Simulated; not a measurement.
# AlN: a line through a two-coordinate scan

Aim: follow the energy of AlN (P6_3/mmc, No. 194; 4 atoms in the cell) along one coordinate, c/a of the conventional cell, with the other held at volume per atom = 9.539 Å³.

Computed with an electronic-structure code (DFT PBEsol, scalar-relativistic, plane waves, PAW, unless a step's input says otherwise).

71 further runs of the same task are left out: 71 set aside as unsound or not needed.

## (1) Starting point

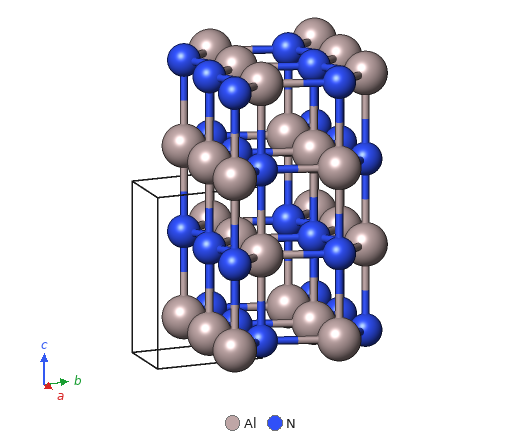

The starting structure, seen slightly off an axis (aluminium light grey, nitrogen blue). 3×2×2 cells are drawn.

Structure file:

```
Al N
1.0
     3.30158    0.00000    0.00000
    -1.65079    2.85925    0.00000
     0.00000    0.00000    4.14122
Al N
2 2
Direct
  0.33333 0.66667 0.75000
  0.66667 0.33333 0.25000
  0.33333 0.66667 0.25000
  0.66667 0.33333 0.75000
```

It goes back to an entry of the Materials Project, which need not be the stable form.

This cell was relaxed beforehand with the same method: volume 9.77 Å³/atom, gap on the mesh 3.32 eV.

## (2) What is varied

The energy is mapped over volume and the cell's shape.

The axes are (1) volume per atom: 11 values from 8.601 to 10.946 Å³; (2) c/a of the conventional cell: 11 values from 1.158 to 1.359.

Nothing else is relaxed (symmetry fixes all fractional coordinates). Energies count from the relaxed crystal. Points are written as (first, second).

## (3) Point (9.539 Å³, 1.158)

The input, input.yaml:

```yaml
crystal:
  lattice:
    - [3.3636597497, 0.0, 0.0]
    - [-1.6818298749, 2.9130147929, 0.0]
    - [0.0, 0.0, 3.8941088922]
  atoms:
    - { symbol: Al, position: [0.3333333333, 0.6666666667, 0.75] }
    - { symbol: Al, position: [0.6666666667, 0.3333333333, 0.25] }
    - { symbol: "N", position: [0.3333333333, 0.6666666667, 0.25] }
    - { symbol: "N", position: [0.6666666667, 0.3333333333, 0.75] }
basis:
  ecutwfc: 520.0
kpoints:
  mp_grid: { grid: [9, 9, 6] }
hamiltonian:
  xc: pbesol
scf:
  occupations: { method: gaussian, width: 0.05 }
output:
  forces: true
  stress: true
  eigenvalues: true
```

Run with:

```console
$ dft run input.yaml --threads 1 --pin off --max-ram 2048MiB --backend cpu --events-out ev --progress --plain --runs-dir out
```

Log, shortened:

```text
Warning: RAYON_NUM_THREADS=1 ignored (pool sized by the plan → 1); use --threads N
[...]
Pseudopotentials: kind: paw
Pseudopotential: Al, paw, valence charge 3, recommended cutoff 420 eV (normal), Al.paw
Pseudopotential: N, paw, valence charge 5, recommended cutoff 420 eV (normal), N.paw
Functional definition: PBEsol
[...]
Crystal: 4 atoms, lattice volume = 38.156 Å³
Basis set: ecut = 520 eV, 1035 PW (Γ), exchange–correlation on 54×54×60 points (8 copies of the dense FFT grid, shifted against one another)
Bands: 12, of which v1, the nominal top of the filled ones, is band 8 counted from 1 (7 counted from 0)
Symmetry: 24 space group operations
Space group: P63/mmc (ITA 194), of the structure as read, at distance tolerance 3.4e-5 Å
k-points: 48 of 486
[...]
SCF iter   1: F=—  HF=-1811.436761 eV  |F-HF|=—  |Δ(HF+E_count)|=         —  Δρ=9.23e-3  dr2=3.27e-2  ethr=1.77e-3  ⟨swp⟩=5.8  Hψ=3777  notcnv=0
[...]
SCF iter   6: F=-1811.426923 eV  HF=-1811.426923 eV  |F-HF|=6.64e-11  |Δ(HF+E_count)|=  8.28e-11  Δρ=7.69e-7  dr2=1.35e-10  ethr=1.26e-11  ⟨swp⟩=1.3  Hψ=1760  notcnv=0
[...]
SCF converged after 6 iterations
Free energy (F): -1811.426923 eV
[...]
E sigma→0 (E₀):  -1811.426923 eV
Fermi energy:    10.829884 eV
[...]
--- Forces (eV/Å), atoms counted from 1 ---
  atom   1  Al     0.00000000    -0.00000000     0.00000000
  atom   2  Al     0.00000000     0.00000000     0.00000000
  atom   3  N     -0.00000000     0.00000000     0.00000000
  atom   4  N      0.00000000     0.00000000     0.00000000
[...]
--- Stress (GPa, compression-positive) ---
       -0.632384       0.000000       0.000000
        0.000000      -0.632384       0.000000
        0.000000       0.000000      19.789314
  P = ⅓ Tr σ = 6.1748 GPa (61.748 kbar)
--- Band table (eV; the first three rows and the last of 48) ---
  k-point 0: bands = ["-7.7480", "-3.4412", "2.4333", "5.6766", "5.6766", "7.8452", "7.8452", "8.9816", "12.6782", "13.8274", "17.3241", "17.3241"]
[...]
```

Wall time 0.76 s (1 thread of AMD EPYC 9R45 (Zen 5), shared host); peak memory 0.37 GiB.

That is 34 meV/atom from the zero.

## (4) The run at (9.539 Å³, 1.176)

input.yaml: that of step 3 with these lines changed.

```diff
@@ -2,5 +2,5 @@
   lattice:
-    - [3.3636597497, 0.0, 0.0]
-    - [-1.6818298749, 2.9130147929, 0.0]
-    - [0.0, 0.0, 3.8941088922]
+    - [3.3457416097, 0.0, 0.0]
+    - [-1.6728708049, 2.8974972285, 0.0]
+    - [0.0, 0.0, 3.9359304296]
   atoms:
```

Run with:

```console
$ dft run input.yaml --threads 1 --pin off --max-ram 2048MiB --backend cpu --events-out ev --progress --plain --runs-dir out
```

Log, shortened:

```text
Warning: RAYON_NUM_THREADS=1 ignored (pool sized by the plan → 1); use --threads N
[...]
Pseudopotentials: kind: paw
Pseudopotential: Al, paw, valence charge 3, recommended cutoff 420 eV (normal), Al.paw
Pseudopotential: N, paw, valence charge 5, recommended cutoff 420 eV (normal), N.paw
Functional definition: PBEsol
[...]
Crystal: 4 atoms, lattice volume = 38.156 Å³
Basis set: ecut = 520 eV, 1023 PW (Γ), exchange–correlation on 50×50×60 points (8 copies of the dense FFT grid, shifted against one another)
Bands: 12, of which v1, the nominal top of the filled ones, is band 8 counted from 1 (7 counted from 0)
Symmetry: 24 space group operations
Space group: P63/mmc (ITA 194), of the structure as read, at distance tolerance 3.4e-5 Å
k-points: 48 of 486
[...]
SCF iter   1: F=—  HF=-1811.482216 eV  |F-HF|=—  |Δ(HF+E_count)|=         —  Δρ=9.01e-3  dr2=3.11e-2  ethr=1.77e-3  ⟨swp⟩=5.8  Hψ=3765  notcnv=0
[...]
SCF iter   6: F=-1811.472841 eV  HF=-1811.472841 eV  |F-HF|=8.41e-12  |Δ(HF+E_count)|=  1.81e-10  Δρ=5.72e-7  dr2=5.28e-11  ethr=1.19e-11  ⟨swp⟩=1.5  Hψ=1820  notcnv=0
[...]
SCF converged after 6 iterations
Free energy (F): -1811.472841 eV
[...]
E sigma→0 (E₀):  -1811.472841 eV
Fermi energy:    10.901290 eV
[...]
--- Forces (eV/Å), atoms counted from 1 ---
  atom   1  Al     0.00000000     0.00000000     0.00000000
  atom   2  Al    -0.00000000    -0.00000000    -0.00000000
  atom   3  N      0.00000000    -0.00000000    -0.00000000
  atom   4  N      0.00000000     0.00000000     0.00000000
[...]
--- Stress (GPa, compression-positive) ---
        0.350732      -0.000000       0.000000
       -0.000000       0.350732      -0.000000
        0.000000      -0.000000      16.073760
  P = ⅓ Tr σ = 5.5917 GPa (55.917 kbar)
--- Band table (eV; the first three rows and the last of 48) ---
  k-point 0: bands = ["-7.7284", "-3.4910", "2.3976", "5.7447", "5.7447", "7.8290", "7.8290", "9.0732", "12.7293", "13.8558", "17.3957", "17.3957"]
[...]
```

Wall time 0.58 s (1 thread of AMD EPYC 9R45 (Zen 5), shared host); peak memory 0.37 GiB.

On the map this point reads 22 meV/atom.

## (5) Changing settings: accuracy high

input.yaml: that of step 4 with these lines changed.

```diff
@@ -20,3 +20,4 @@
   forces: true
+  eigenvalues: true
   stress: true
-  eigenvalues: true
+accuracy: high
```

Run with:

```console
$ dft run input.yaml --threads 1 --pin off --max-ram 2048MiB --backend cpu --events-out ev --progress --plain --runs-dir out
```

Log, shortened:

```text
Warning: RAYON_NUM_THREADS=1 ignored (pool sized by the plan → 1); use --threads N
[...]
Pseudopotentials: kind: paw
Pseudopotential: Al, paw, valence charge 3, recommended cutoff 420 eV (normal), Al.paw
Pseudopotential: N, paw, valence charge 5, recommended cutoff 420 eV (normal), N.paw
Functional definition: PBEsol
[...]
Crystal: 4 atoms, lattice volume = 38.156 Å³
Basis set: ecut = 520 eV, 1023 PW (Γ), exchange–correlation on 60×60×72 points (8 copies of the dense FFT grid, shifted against one another)
Bands: 12, of which v1, the nominal top of the filled ones, is band 8 counted from 1 (7 counted from 0)
Symmetry: 24 space group operations
Space group: P63/mmc (ITA 194), of the structure as read, at distance tolerance 3.4e-5 Å
k-points: 48 of 486
[...]
SCF iter   1: F=—  HF=-1811.482011 eV  |F-HF|=—  |Δ(HF+E_count)|=         —  Δρ=9.01e-3  dr2=3.11e-2  ethr=1.77e-3  ⟨swp⟩=5.8  Hψ=3765  notcnv=0
[...]
SCF iter   7: F=-1811.472841 eV  HF=-1811.472841 eV  |F-HF|=2.27e-13  |Δ(HF+E_count)|=  2.07e-11  Δρ=4.20e-8  dr2=8.32e-13  ethr=1.00e-12  ⟨swp⟩=4.1  Hψ=1920  notcnv=0
[...]
SCF converged after 7 iterations
Free energy (F): -1811.472841 eV
[...]
E sigma→0 (E₀):  -1811.472841 eV
Fermi energy:    10.901292 eV
[...]
--- Forces (eV/Å), atoms counted from 1 ---
  atom   1  Al     0.00000000     0.00000000     0.00000000
  atom   2  Al    -0.00000000    -0.00000000    -0.00000000
  atom   3  N      0.00000000    -0.00000000    -0.00000000
  atom   4  N     -0.00000000     0.00000000     0.00000000
[...]
--- Stress (GPa, compression-positive) ---
        0.350785      -0.000000       0.000000
       -0.000000       0.350785      -0.000000
        0.000000      -0.000000      16.073817
  P = ⅓ Tr σ = 5.5918 GPa (55.918 kbar)
--- Band table (eV; the first three rows and the last of 48) ---
  k-point 0: bands = ["-7.7284", "-3.4910", "2.3976", "5.7447", "5.7447", "7.8290", "7.8290", "9.0732", "12.7293", "13.8558", "17.3957", "17.3957"]
[...]
```

Wall time 0.68 s (1 thread of AMD EPYC 9R45 (Zen 5), shared host); peak memory 0.38 GiB.

| run | ending | energy change | pressure (GPa) | gap (eV) | force (eV/Å) | cycles | time |
| --- | --- | --- | --- | --- | --- | --- | --- |
| step 4 | converged | 0 | 5.6 | 3.66 | 0.00 | 6 | 0.58 s |
| variant | converged | 0.0 meV/atom | 5.6 | 3.66 | 0.00 | 7 | 0.68 s |

Changing the accuracy level leaves the energy as it was (0.0 meV/atom).

## (6) Grid point (9.539 Å³, 1.195)

input.yaml: that of step 4 with these lines changed.

```diff
@@ -2,5 +2,5 @@
   lattice:
-    - [3.3457416097, 0.0, 0.0]
-    - [-1.6728708049, 2.8974972285, 0.0]
-    - [0.0, 0.0, 3.9359304296]
+    - [3.327920827, 0.0, 0.0]
+    - [-1.6639604135, 2.8820639779, 0.0]
+    - [0.0, 0.0, 3.9781965565]
   atoms:
```

Run with:

```console
$ dft run input.yaml --threads 1 --pin off --max-ram 2048MiB --backend cpu --events-out ev --progress --plain --runs-dir out
```

Log, shortened:

```text
Warning: RAYON_NUM_THREADS=1 ignored (pool sized by the plan → 1); use --threads N
[...]
Pseudopotentials: kind: paw
Pseudopotential: Al, paw, valence charge 3, recommended cutoff 420 eV (normal), Al.paw
Pseudopotential: N, paw, valence charge 5, recommended cutoff 420 eV (normal), N.paw
Functional definition: PBEsol
[...]
Crystal: 4 atoms, lattice volume = 38.156 Å³
Basis set: ecut = 520 eV, 1023 PW (Γ), exchange–correlation on 50×50×60 points (8 copies of the dense FFT grid, shifted against one another)
Bands: 12, of which v1, the nominal top of the filled ones, is band 8 counted from 1 (7 counted from 0)
Symmetry: 24 space group operations
Space group: P63/mmc (ITA 194), of the structure as read, at distance tolerance 3.4e-5 Å
k-points: 48 of 486
[...]
SCF iter   1: F=—  HF=-1811.516055 eV  |F-HF|=—  |Δ(HF+E_count)|=         —  Δρ=8.80e-3  dr2=2.97e-2  ethr=1.77e-3  ⟨swp⟩=5.8  Hψ=3768  notcnv=0
[...]
SCF iter   6: F=-1811.507136 eV  HF=-1811.507136 eV  |F-HF|=1.41e-11  |Δ(HF+E_count)|=  1.65e-10  Δρ=5.53e-7  dr2=4.66e-11  ethr=1.19e-11  ⟨swp⟩=1.4  Hψ=1817  notcnv=0
[...]
SCF converged after 6 iterations
Free energy (F): -1811.507136 eV
[...]
E sigma→0 (E₀):  -1811.507136 eV
Fermi energy:    10.968893 eV
[...]
--- Forces (eV/Å), atoms counted from 1 ---
  atom   1  Al     0.00000000     0.00000000     0.00000000
  atom   2  Al     0.00000000    -0.00000000     0.00000000
  atom   3  N      0.00000000    -0.00000000     0.00000000
  atom   4  N      0.00000000     0.00000000     0.00000000
[...]
--- Stress (GPa, compression-positive) ---
        1.477663       0.000000       0.000000
       -0.000000       1.477663       0.000000
        0.000000       0.000000      12.757704
  P = ⅓ Tr σ = 5.2377 GPa (52.377 kbar)
--- Band table (eV; the first three rows and the last of 48) ---
  k-point 0: bands = ["-7.7105", "-3.5469", "2.3633", "5.8106", "5.8106", "7.8104", "7.8104", "9.1610", "12.7768", "13.8942", "17.4728", "17.4728"]
[...]
```

It took 0.8 s on 1 thread of AMD EPYC 9R45 (Zen 5), shared host; peak memory 0.37 GiB.

On the map this point reads 14 meV/atom.

## (7) The run at (9.539 Å³, 1.215)

input.yaml: that of step 6 with these lines changed.

```diff
@@ -2,5 +2,5 @@
   lattice:
-    - [3.327920827, 0.0, 0.0]
-    - [-1.6639604135, 2.8820639779, 0.0]
-    - [0.0, 0.0, 3.9781965565]
+    - [3.310201204, 0.0, 0.0]
+    - [-1.655100602, 2.8667183343, 0.0]
+    - [0.0, 0.0, 4.0209014026]
   atoms:
@@ -22 +22,5 @@
   eigenvalues: true
+  write_density: true
+  write_potential: true
+  elf: true
+  volumetric_format: npy
```

Run with:

```console
$ dft run input.yaml --threads 1 --pin off --max-ram 2048MiB --backend cpu --events-out ev --progress --plain --runs-dir out
```

Log, shortened:

```text
[...]
SCF converged after 6 iterations
Free energy (F): -1811.530407 eV
[...]
E sigma→0 (E₀):  -1811.530407 eV
Fermi energy:    11.032193 eV
[...]
--- Forces (eV/Å), atoms counted from 1 ---
  atom   1  Al    -0.00000000     0.00000000     0.00000000
  atom   2  Al    -0.00000000    -0.00000000     0.00000000
  atom   3  N     -0.00000000    -0.00000000     0.00000000
  atom   4  N      0.00000000     0.00000000     0.00000000
[...]
--- Stress (GPa, compression-positive) ---
        2.753123      -0.000000      -0.000000
        0.000000       2.753123      -0.000000
       -0.000000      -0.000000       9.809654
  P = ⅓ Tr σ = 5.1053 GPa (51.053 kbar)
--- Band table (eV; the first three rows and the last of 48) ---
  k-point 0: bands = ["-7.6941", "-3.6087", "2.3302", "5.8743", "5.8743", "7.7896", "7.7896", "9.2441", "12.8202", "13.9423", "17.5555", "17.5555"]
[...]
```

Wall time 0.73 s (1 thread of AMD EPYC 9R45 (Zen 5), shared host); peak memory 0.37 GiB.

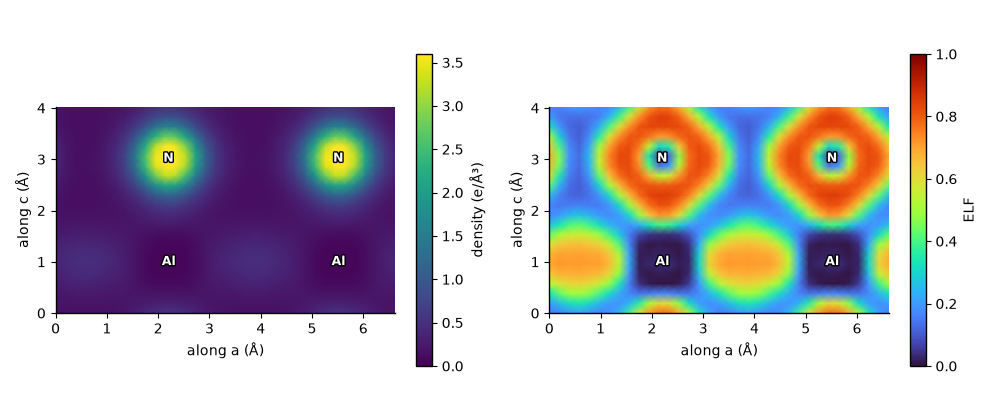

Density (left) and ELF (right) in a lattice plane of the grid's cell (edges 3.31 and 4.02 Å, at 0.333 of the third edge), which holds Al and N. Only atoms in the plane are labelled. Both are smooth fields of the valence electrons: close to the nuclei they are not physical.

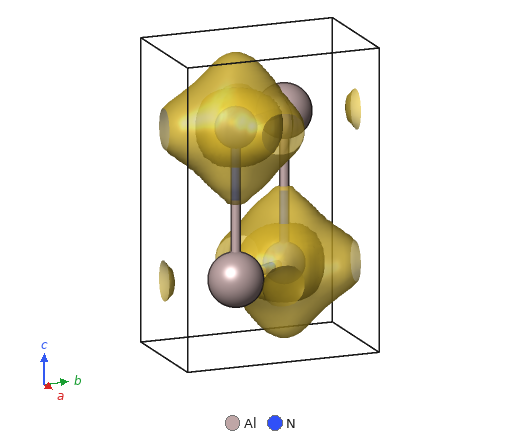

Surface of ELF = 0.79, drawn in one cell.

Maxima of ELF outside the ion cores: 0.87 on the N–Al line, 0.8 Å from N; 0.85 in the shell around N, 0.7 Å from N.

Energy on the map's scale: 8 meV/atom.

## (8) Grid point (9.539 Å³, 1.234)

input.yaml: that of step 7 with these lines changed.

```diff
@@ -2,5 +2,5 @@
   lattice:
-    - [3.310201204, 0.0, 0.0]
-    - [-1.655100602, 2.8667183343, 0.0]
-    - [0.0, 0.0, 4.0209014026]
+    - [3.2924973326, 0.0, 0.0]
+    - [-1.6462486663, 2.8513863319, 0.0]
+    - [0.0, 0.0, 4.0642587073]
   atoms:
```

Run with:

```console
$ dft run input.yaml --threads 1 --pin off --max-ram 2048MiB --backend cpu --events-out ev --progress --plain --runs-dir out
```

Log, shortened:

```text
Warning: RAYON_NUM_THREADS=1 ignored (pool sized by the plan → 1); use --threads N
[...]
Pseudopotentials: kind: paw
Pseudopotential: Al, paw, valence charge 3, recommended cutoff 420 eV (normal), Al.paw
Pseudopotential: N, paw, valence charge 5, recommended cutoff 420 eV (normal), N.paw
Functional definition: PBEsol
[...]
Crystal: 4 atoms, lattice volume = 38.156 Å³
Basis set: ecut = 520 eV, 1011 PW (Γ), exchange–correlation on 50×50×64 points (8 copies of the dense FFT grid, shifted against one another)
Bands: 12, of which v1, the nominal top of the filled ones, is band 8 counted from 1 (7 counted from 0)
Symmetry: 24 space group operations
Space group: P63/mmc (ITA 194), of the structure as read, at distance tolerance 3.4e-5 Å
k-points: 48 of 486
[...]
SCF iter   1: F=—  HF=-1811.551138 eV  |F-HF|=—  |Δ(HF+E_count)|=         —  Δρ=8.44e-3  dr2=2.73e-2  ethr=1.77e-3  ⟨swp⟩=5.7  Hψ=3755  notcnv=0
[...]
SCF iter   6: F=-1811.543213 eV  HF=-1811.543213 eV  |F-HF|=1.77e-11  |Δ(HF+E_count)|=  4.01e-10  Δρ=5.39e-7  dr2=4.25e-11  ethr=1.56e-11  ⟨swp⟩=4.2  Hψ=2907  notcnv=0
[...]
SCF converged after 6 iterations
Free energy (F): -1811.543213 eV
[...]
E sigma→0 (E₀):  -1811.543213 eV
Fermi energy:    11.090963 eV
[...]
--- Forces (eV/Å), atoms counted from 1 ---
  atom   1  Al    -0.00000000    -0.00000000    -0.00000000
  atom   2  Al    -0.00000000     0.00000000     0.00000000
  atom   3  N     -0.00000000     0.00000000     0.00000000
  atom   4  N     -0.00000000    -0.00000000    -0.00000000
[...]
--- Stress (GPa, compression-positive) ---
        4.189451       0.000000      -0.000000
        0.000000       4.189451      -0.000000
       -0.000000      -0.000000       7.189144
  P = ⅓ Tr σ = 5.1893 GPa (51.893 kbar)
--- Band table (eV; the first three rows and the last of 48) ---
  k-point 0: bands = ["-7.6794", "-3.6765", "2.2981", "5.9359", "5.9359", "7.7666", "7.7666", "9.3224", "12.8596", "13.9998", "17.6439", "17.6439"]
[...]
```

Wall time 0.87 s (1 thread of AMD EPYC 9R45 (Zen 5), shared host); peak memory 0.38 GiB.

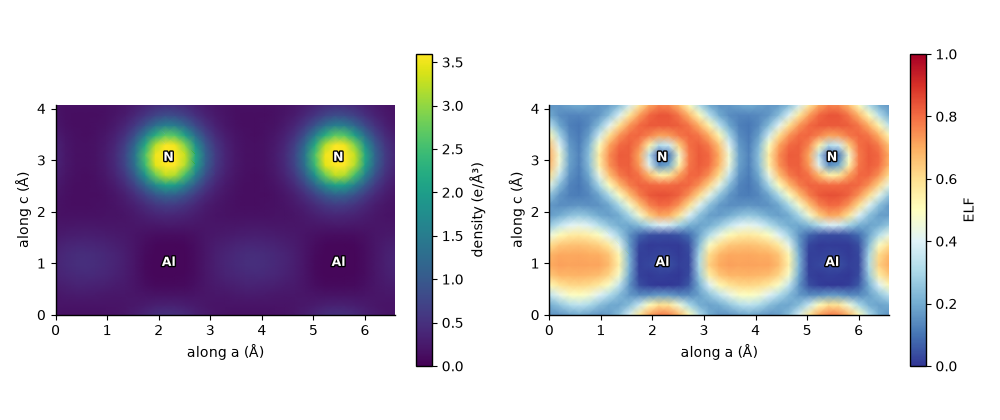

Density (left) and ELF (right) in a lattice plane of the grid's cell (edges 3.29 and 4.06 Å, at 0.333 of the third edge), which holds Al and N. Only atoms in the plane are labelled. Both are smooth fields of the valence electrons: close to the nuclei they are not physical.

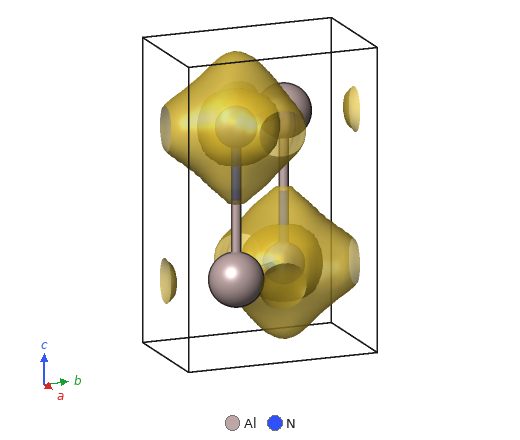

Surface of ELF = 0.78, drawn in one cell.

Outside the cores ELF peaks at 0.87 on the N–Al line, 0.8 Å from N; 0.84 in the shell around N, 0.7 Å from N.

On the map this point reads 4.6 meV/atom.

## (9) Grid point (9.539 Å³, 1.254)

input.yaml: that of step 8 with these lines changed.

```diff
@@ -2,5 +2,5 @@
   lattice:
-    - [3.2924973326, 0.0, 0.0]
-    - [-1.6462486663, 2.8513863319, 0.0]
-    - [0.0, 0.0, 4.0642587073]
+    - [3.2749799613, 0.0, 0.0]
+    - [-1.6374899807, 2.8362158434, 0.0]
+    - [0.0, 0.0, 4.1078531937]
   atoms:
@@ -22,5 +22 @@
   eigenvalues: true
-  write_density: true
-  write_potential: true
-  elf: true
-  volumetric_format: npy
```

Run with:

```console
$ dft run input.yaml --threads 1 --pin off --max-ram 2048MiB --backend cpu --events-out ev --progress --plain --runs-dir out
```

Log, shortened:

```text
[...]
SCF converged after 6 iterations
Free energy (F): -1811.545873 eV
[...]
E sigma→0 (E₀):  -1811.545873 eV
Fermi energy:    11.144126 eV
[...]
--- Forces (eV/Å), atoms counted from 1 ---
  atom   1  Al     0.00000000    -0.00000000     0.00000000
  atom   2  Al     0.00000000     0.00000000     0.00000000
  atom   3  N     -0.00000000     0.00000000     0.00000000
  atom   4  N     -0.00000000    -0.00000000     0.00000000
[...]
--- Stress (GPa, compression-positive) ---
        5.776634      -0.000000       0.000000
        0.000000       5.776634       0.000000
        0.000000       0.000000       4.893084
  P = ⅓ Tr σ = 5.4821 GPa (54.821 kbar)
--- Band table (eV; the first three rows and the last of 48) ---
  k-point 0: bands = ["-7.6664", "-3.7492", "2.2673", "5.9948", "5.9948", "7.7419", "7.7419", "9.3942", "12.8940", "14.0656", "17.7371", "17.7371"]
[...]
```

Wall time 0.71 s (1 thread of AMD EPYC 9R45 (Zen 5), shared host); peak memory 0.38 GiB.

Energy on the map's scale: 3.9 meV/atom.

## (10) Grid point (9.539 Å³, 1.275)

input.yaml: that of step 9 with these lines changed.

```diff
@@ -2,5 +2,5 @@
   lattice:
-    - [3.2749799613, 0.0, 0.0]
-    - [-1.6374899807, 2.8362158434, 0.0]
-    - [0.0, 0.0, 4.1078531937]
+    - [3.257512554, 0.0, 0.0]
+    - [-1.628756277, 2.8210886249, 0.0]
+    - [0.0, 0.0, 4.1520255013]
   atoms:
```

Run with:

```console
$ dft run input.yaml --threads 1 --pin off --max-ram 2048MiB --backend cpu --events-out ev --progress --plain --runs-dir out
```

Log, shortened:

```text
[...]
SCF converged after 6 iterations
Free energy (F): -1811.538798 eV
[...]
E sigma→0 (E₀):  -1811.538798 eV
Fermi energy:    11.191605 eV
[...]
--- Forces (eV/Å), atoms counted from 1 ---
  atom   1  Al     0.00000000    -0.00000000     0.00000000
  atom   2  Al     0.00000000     0.00000000     0.00000000
  atom   3  N      0.00000000     0.00000000     0.00000000
  atom   4  N     -0.00000000    -0.00000000     0.00000000
[...]
--- Stress (GPa, compression-positive) ---
        7.530719       0.000000       0.000000
       -0.000000       7.530719       0.000000
        0.000000       0.000000       2.877289
  P = ⅓ Tr σ = 5.9796 GPa (59.796 kbar)
--- Band table (eV; the first three rows and the last of 48) ---
  k-point 0: bands = ["-7.6553", "-3.8270", "2.2375", "6.0514", "6.0514", "7.7155", "7.7155", "9.4596", "12.9236", "14.1398", "17.8356", "17.8356"]
[...]
```

It took 0.78 s on 1 thread of AMD EPYC 9R45 (Zen 5), shared host; peak memory 0.37 GiB.

On the map this point reads 6 meV/atom.

(Part 1 of 2 ends here.)
